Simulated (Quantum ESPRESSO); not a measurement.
# Zone-centre vibrations of MgO

MgO (space group P6̄m2, No. 187), a = 2.871 Å and c = 2.624 Å. The modes were computed with LDA in Quantum ESPRESSO (a plane-wave cutoff of 1143 eV and 9 × 9 × 8 k-points), at the computed lattice constants. Each line is drawn with a width of 8 cm⁻¹, chosen for the plot; the lines are those of transverse modes, and the longitudinal ones of polar modes lie higher.

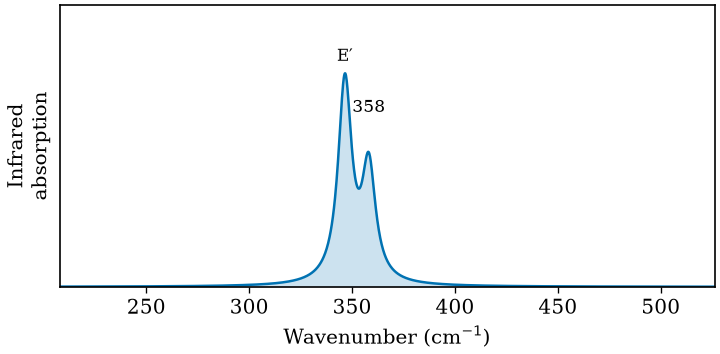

Of the 6 modes at the zone centre three are acoustic. The other 3 lie at two frequencies. The strongest infrared line is the E′ one at 346.5 cm⁻¹.

| frequency (cm⁻¹) | modes | infrared (strongest = 100) |
| --- | --- | --- |
| 346.5 | 2 | 100 |
| 358.1 | 1 | 56 |

MgO normally takes another structure (Fm3̄m).

Wall times in the study that this comes from, which may hold more runs than are used here (LDA, MgO, 2 atoms, k-mesh 9×9×8, cutoff 84 Ry), on shared hosts:

| program | run | hardware | wall time |
| --- | --- | --- | --- |
| Quantum ESPRESSO's pw.x | SCF | 4 MPI ranks of Arm Neoverse V2 | 3.2 s |
| Quantum ESPRESSO's ph.x | phonons by linear response | 4 MPI ranks of Arm Neoverse V2 | 46 s |
| Quantum ESPRESSO's dynmat.x | zone-centre modes, IR and Raman | 1 thread of Arm Neoverse V2 | 0.47 s |

Each time is that of one step. Some steps read the files of earlier runs, which need not all be listed here.

[This study's Quantum ESPRESSO runs used version 7.5.]
